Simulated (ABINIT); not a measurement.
## Single-point calculation, with input and output: Ir

Ir (Fm-3m, 1 atom in the cell), computed with Kohn-Sham DFT of a periodic cell, HSE06, SPMS NC PBE v1.0, no spin polarisation (ABINIT 10.8.3).

The structure derives from an entry of the Crystallography Open Database.

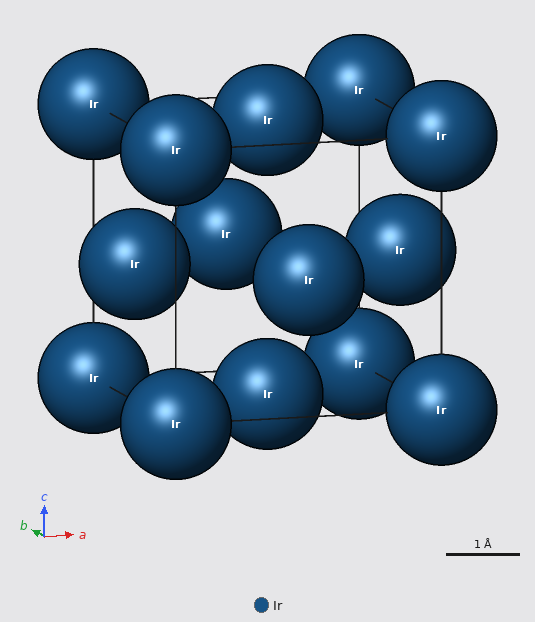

**Figure 1.** The structure as given in the input (spheres-only view of the cell 4 times as large as that of the calculation, set on its symmetry axes, seen slightly off an axis). An atom can appear more than once, as a periodic image.

### The input
```
# Pseudopotentials
pp_dirpath "./"
pseudos "77_Ir_17_2.5_2.6_pbe_n_v1.0.psp8"

# Structure
acell 2.7090675001 2.7090675001 2.7090675001 Angstrom
rprim
     0.0000000000     0.7071067812     0.7071067812
     0.7071067812     0.0000000000     0.7071067812
     0.7071067812     0.7071067812     0.0000000000
ntypat 1
znucl 77
natom 1
typat 1
xcart
     0.0000000000     0.0000000000     0.0000000000 Angstrom

# Plane-wave basis
ecut 14.0

# k points
kptopt 1
ngkpt 8 8 8
nshiftk 1
shiftk 0.0 0.0 0.0

# Exchange and correlation
ixc -428
fockdownsampling 2 2 2

# Bands and occupations
nband 13
occopt 3
tsmear 0.00734986

# SCF cycle
nstep 60
toldfe 1.0e-7

# Output
iomode 3
prtwf 0
prtden 0
prteig 0
prtebands 0
enunit 1
```

Machine: 4 threads of Arm Neoverse V2, 24 GiB of memory available, shared host.

Launched with:
```bash
mpirun --bind-to none -np 4 abinit run.abi > log 2>&1
```

### What the program printed
```
.Version 10.8.3 of ABINIT
 Symmetries : space group Fm -3 m (#225); Bravais cF (face-center cubic)
================================================================================
 Values of the parameters that define the memory need of the present run
     intxc =       0    ionmov =       0      iscf =       7    lmnmax =       8
     lnmax =       8     mgfft =      18  mpssoang =       4    mqgrid =    3001
     natom =       1  nloc_mem =       1    nspden =       1   nspinor =       1
    nsppol =       1      nsym =      48    n1xccc =    2501    ntypat =       1
    occopt =       3   xclevel =       2
       mpw =         259          nfft =        5832          nkpt =          29
================================================================================
================================================================================

--------------------------------------------------------------------------------
------------- Echo of variables that govern the present computation ------------
--------------------------------------------------------------------------------
 -outvars: echo values of preprocessed input variables --------
            acell      5.1193956318E+00  5.1193956318E+00  5.1193956318E+00 Bohr
              amu      1.92220000E+02
             ecut      1.40000000E+01 Hartree
           enunit           1
 fockdownsampling           2       2       2
              ixc        -428
                       outvar_i_n : Printing only first  50 k-points.
         kptrlatt        8    0    0      0    8    0      0    0    8
          kptrlen      4.09551651E+01
            natom           1
            nband          13
          nbandhf          13
            ngfft          18      18      18
             nkpt          29
           nkpthf          64
            nstep          60
             nsym          48
           ntypat           1
           occopt           3
        optforces           0
        optstress           0
           prtden           0
        prtebands           0
           prteig           0
            prtwf           0
            rprim      0.0000000000E+00  7.0710678120E-01  7.0710678120E-01
                       7.0710678120E-01  0.0000000000E+00  7.0710678120E-01
                       7.0710678120E-01  7.0710678120E-01  0.0000000000E+00
          spgroup         225
           toldfe      1.00000000E-07 Hartree
           tsmear      7.34986000E-03 Hartree
            typat      1
          usefock           1
            znucl       77.00000

================================================================================

 chkinp: Checking input parameters for consistency.

================================================================================
== DATASET  1 ==================================================================

--- !DatasetInfo
iteration_state: {dtset: 1, }
dimensions: {natom: 1, nkpt: 29, mband: 13, nsppol: 1, nspinor: 1, nspden: 1, mpw: 259, }
cutoff_energies: {ecut:  14.0, pawecutdg:  -1.0, }
electrons: {nelect:   1.70000000E+01, charge:   0.00000000E+00, occopt:   3.00000000E+00, tsmear:   7.34986000E-03, }
meta: {optdriver: 0, ionmov: 0, optcell: 0, iscf: 7, paral_kgb: 0, }
...

 Real(R)+Recip(G) space primitive vectors, cartesian coordinates (Bohr,Bohr^-1):
 R(1)=  0.0000000  3.6199594  3.6199594  G(1)= -0.1381231  0.1381231  0.1381231
 R(2)=  3.6199594  0.0000000  3.6199594  G(2)=  0.1381231 -0.1381231  0.1381231
 R(3)=  3.6199594  3.6199594  0.0000000  G(3)=  0.1381231  0.1381231 -0.1381231
 Unit cell volume ucvol=  9.4872661E+01 bohr^3
 Angles (23,13,12)=  6.00000000E+01  6.00000000E+01  6.00000000E+01 degrees

 getcut: wavevector=  0.0000  0.0000  0.0000  ngfft=  18  18  18
         ecut(hartree)=     14.000   => boxcut(ratio)=   2.09392

--- Pseudopotential description ------------------------------------------------
- pspini: atom type   1  psp file is ./77_Ir_17_2.5_2.6_pbe_n_v1.0.psp8
    8   11    3    4       500   0.00000      pspcod,pspxc,lmax,lloc,mmax,r2well
    4.99000000000000    5.00000000000000    0.00000000000000   rchrg,fchrg,qchrg
     nproj     2     2     2     2
     extension_switch     1

   1.16591555E+03                                ecore*ucvol(ha*bohr**3)
--------------------------------------------------------------------------------

================================================================================

--- !BeginCycle
iteration_state: {dtset: 1, }
solver: {iscf: 7, nstep: 60, nline: 4, wfoptalg: 0, }
tolerances: {toldfe: 1.00E-07, }
...

     iter   Etot(hartree)      deltaE(h)  residm     vres2
 ETOT  1  -111.06714077813    -1.111E+02 8.677E-02 8.817E+01
 ETOT  2  -112.46217068671    -1.395E+00 2.653E-04 1.040E+02
 ETOT  3  -112.54734056438    -8.517E-02 9.774E-04 2.625E+01
 ETOT  4  -112.56768995079    -2.035E-02 6.971E-04 7.409E+00
 ETOT  5  -112.57786409997    -1.017E-02 1.747E-04 2.178E+00
 ETOT  6  -112.58367098965    -5.807E-03 1.141E-04 4.466E-03
 ETOT  7  -112.58464106447    -9.701E-04 1.223E-05 2.519E-03
 ETOT  8  -112.58470750456    -6.644E-05 2.532E-06 1.931E-03
 ETOT  9  -112.58471412044    -6.616E-06 8.833E-07 7.636E-04
 ETOT 10  -112.58471277928     1.341E-06 4.389E-07 2.732E-04
 ETOT 11  -112.58470629692     6.482E-06 1.632E-07 5.054E-06
 ETOT 12  -112.58470781046    -1.514E-06 7.620E-08 1.763E-06
 ETOT 13  -112.58470804156    -2.311E-07 3.457E-08 4.041E-09
 ETOT 14  -112.58470826067    -2.191E-07 1.578E-08 5.737E-08
 ETOT 15  -112.58470833348    -7.282E-08 7.285E-09 5.852E-08
 ETOT 16  -112.58470834356    -1.008E-08 3.360E-09 9.969E-09

 At SCF step   16, etot is converged :
  for the second time, diff in etot=  1.008E-08 < toldfe=  1.000E-07

--- !ResultsGS
iteration_state: {dtset: 1, }
comment   : Summary of ground state results
lattice_vectors:
- [  0.0000000,   3.6199594,   3.6199594, ]
- [  3.6199594,   0.0000000,   3.6199594, ]
- [  3.6199594,   3.6199594,   0.0000000, ]
lattice_lengths: [   5.11940,    5.11940,    5.11940, ]
lattice_angles: [ 60.000,  60.000,  60.000, ] # degrees, (23, 13, 12)
lattice_volume:   9.4872661E+01
convergence: {deltae: -1.008E-08, res2:  9.969E-09, residm:  3.360E-09, diffor:  0.000E+00, }
etotal    :  -1.12584708E+02
entropy   :   0.00000000E+00
fermie    :   2.44271618E-01
cartesian_stress_tensor: null
pressure_GPa: null
xred      :
- [  0.0000E+00,   0.0000E+00,   0.0000E+00, Ir]
cartesian_forces: null
force_length_stats: {min: null, max: null, mean: null, }
...

 Integrated electronic density in atomic spheres:
 ------------------------------------------------
 Atom  Sphere_radius  Integrated_density
    1        2.00000         13.36855973
================================================================================

 ----iterations are completed or convergence reached----

 Mean square residual over all n,k,spin=   14.743E-12; max=  33.598E-10
 reduced coordinates (array xred) for    1 atoms
       0.000000000000      0.000000000000      0.000000000000

 cartesian coordinates (angstrom) at end:
    1      0.00000000000000     0.00000000000000     0.00000000000000
 length scales=  5.119395631787  5.119395631787  5.119395631787 bohr
              =  2.709067500100  2.709067500100  2.709067500100 angstroms
 Fermi (or HOMO) energy (eV) =   6.64697   Average Vxc (eV)= -12.28247
 Eigenvalues (   eV  ) for nkpt=  29  k points:
 kpt#   1, nband= 13, wtk=  0.00195, kpt=  0.0000  0.0000  0.0000 (reduced coord)
 -91.05392  -45.59658  -45.59658  -45.59658   -5.87702    1.98708    1.98708    1.98708
   4.79594    4.79594   21.10929   26.94660   26.94660
 prteigrs : prtvol=0 or 1, do not print more k-points.

--- !EnergyTerms
iteration_state     : {dtset: 1, }
comment             : Components of total free energy in Hartree
kinetic             :  3.04271377616890E+01
hartree             :  1.35370670035552E+01
xc                  : -1.80329226598316E+01
Ewald energy        : -9.15082881551913E+01
psp_core            :  1.22892679101697E+01
local_psp           : -3.22269574030840E+01
non_local_psp+x     : -2.70650888203781E+01
internal            : -1.12579784363071E+02
'-kT*entropy'       : -4.92398049188217E-03
total_energy        : -1.12584708343563E+02
...

--- !EnergyTermsDC
iteration_state     : {dtset: 1, }
comment             : '"Double-counting" decomposition of free energy'
band_energy         : -1.62510727278840E+01
Ewald energy        : -9.15082881551913E+01
psp_core            :  1.22892679101697E+01
xc_dc               : -1.71096645095463E+01
internal            : -1.12579757482452E+02
'-kT*entropy'       : -4.92398049188217E-03
total_energy_dc     : -1.12584681462944E+02
...

== END DATASET(S) ==============================================================
================================================================================

 -outvars: echo values of variables after computation  --------
            acell      5.1193956318E+00  5.1193956318E+00  5.1193956318E+00 Bohr
           etotal     -1.1258470834E+02
            fcart      9.9999999999E+99  9.9999999999E+99  9.9999999999E+99
            rprim      0.0000000000E+00  7.0710678120E-01  7.0710678120E-01
                       7.0710678120E-01  0.0000000000E+00  7.0710678120E-01
                       7.0710678120E-01  7.0710678120E-01  0.0000000000E+00
           strten      9.9999999999E+99  9.9999999999E+99  9.9999999999E+99
                       9.9999999999E+99  9.9999999999E+99  9.9999999999E+99
 Calculation completed.
```

### Summary

- outcome: converged
- space group (tolerance 0.01 Å): Fm-3m (225)
- electrons treated: 17
- free energy: −3063.5860 eV
- Fermi energy: 6.647 eV
- gap on the k-point mesh: none (metallic)
- wall time: 2.4 min (CPU time 9.4 min)
- peak memory: 0.24 GiB

Settings chosen away from the usual ones: width set to 0.2 (from 0.05). The settings depart from the standard set-up of this series, which can bear on the numbers. Points of doubt noted for this run: cutoff too low for stress; libxc hse convention. Spin–orbit coupling is left out, which matters for Ir.
